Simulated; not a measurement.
Consider GdSi2Rh2, space group I4/mmm.

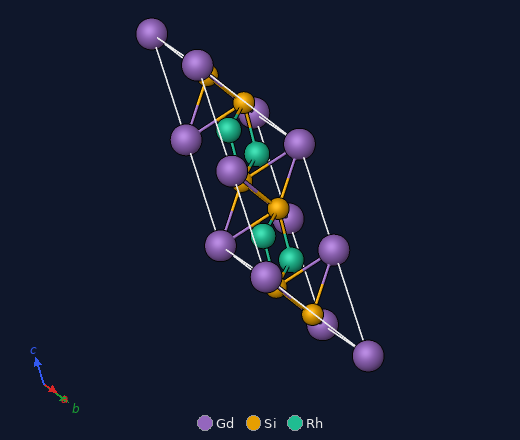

The structure (gadolinium purple, silicon orange, rhodium teal). Bonds to atoms that aren't drawn are left out. Some periodic images of atoms are drawn too.

Symmetry: I4/mmm, No. 139, tetragonal system. Conventional cell: a = 4.054 Å, b = 4.054 Å, c = 10.013 Å, α = 90.00°, β = 90.00°, γ = 90.00°. Nearest to Gd lie 10 Si at 3.12 to 3.77 Å and 8 Rh at 3.22 Å. Nearest to Si lie 4 Rh at 2.39 Å and 1 Si at 2.47 Å and 5 Gd at 3.12 to 3.77 Å. Rh has 4 Si at 2.39 Å and 4 Rh at 2.87 Å and 4 Gd at 3.22 Å nearest. Farther neighbours are not listed.

```xyz
10
Lattice="-2.0271 2.0271 5.0064 2.0271 -2.0271 5.0064 4.0542 4.0542 -10.0127" Properties=species:S:1:pos:R:3 pbc="T T T"
Gd    0.0000    0.0000    0.0000
Gd    2.0271    2.0271   -5.0064
Si    0.0000    0.0000    6.2393
Si    2.0271    2.0271    1.2329
Si    0.0000    0.0000    3.7735
Si    2.0271    2.0271   -1.2329
Rh    0.0000    2.0271    2.5032
Rh    2.0271    4.0542   -2.5032
Rh    2.0271    0.0000    2.5032
Rh    4.0542    2.0271   -2.5032
```

Level of theory: PBEsol with U = 6 eV on Gd f; plane-wave spin-polarised DFT, collinear, default PAW files, self-consistent single point. Settings: cutoff 420 eV, 12×12×6 k-mesh, Fermi-Dirac occupations, smearing width 0.1 eV, search for lower states off, initial order antiferro q=(0,0,1/2) +-, supercell matrix ([1, 0, 0], [0, 1, 0], [0, 0, 2]), start orbitals atoms, PAW set soft 2, starting moments 7 -7 0 0 0 0 0 0 0 0 μB. Functional: PBEsol with U = 6 eV on Gd f. The cell is a computed entry of a database, at its computed volume; whether it is the phase that this substance takes at low temperature was not checked, so the results belong to this structure alone. The program's own search for lower states was off in the run that this rests on. The 4f shell is half filled, so it carries no orbital moment to first order.

Predict the site moment.

By Hund's rule a half-filled 4f shell holds seven parallel spins, so Gd carries about 7 μB. Opposed moments of equal size cancel, so the cell has no net moment. Symmetry leaves 3 kinds of site among the 10 atoms, and equivalent atoms carry values of equal size. Of the site moment by atom, the largest in size is 7.10 μB, on Gd1.

Site moment by atom:

```tsv
atom	site moment (μB)
Gd1	7.10
Gd2	-7.10
Si3	0.00
Si4	0.00
Si5	0.00
Si6	0.00
Rh7	0.00
Rh8	0.00
Rh9	0.00
Rh10	0.00
```

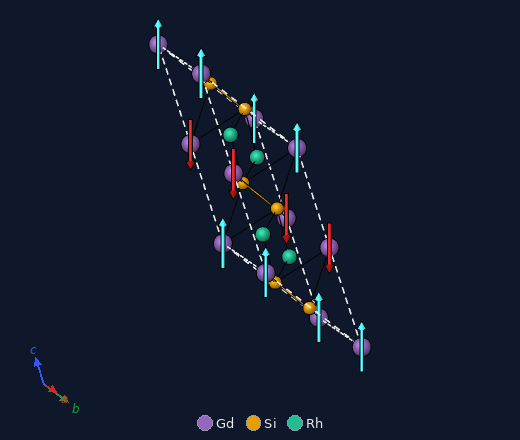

Site moment as arrows, the longest 7.10 μB. Up and down stand for the sign. Arrows give size and sign along the axis of quantisation, drawn up and down the page. The two directions have two colours.

Measured cost: 60 s on 4 threads of Arm Neoverse V1, shared host (SCF, PBEsol+U, spin-polarised, GdSi2Rh2, 10 atoms, k-mesh 12×12×6, cutoff 420 eV).

[Logs and program files are shortened in this print: banners, set-up blocks, solver, clock and traceback lines can be left out without a mark of their own.]

[Logs are printed without paths, hosts, clocks, repeated set-up lines and the standing remarks that a program may print on its own settings, such as how far it seeks lower states.]

[Hosts, paths, dates, database ids (printed as entryN), source tags and the programs' standing remarks are cut or masked in the printed files.]

[Where a cell is said to come from a database of computed structures, the database is the Materials Project.]
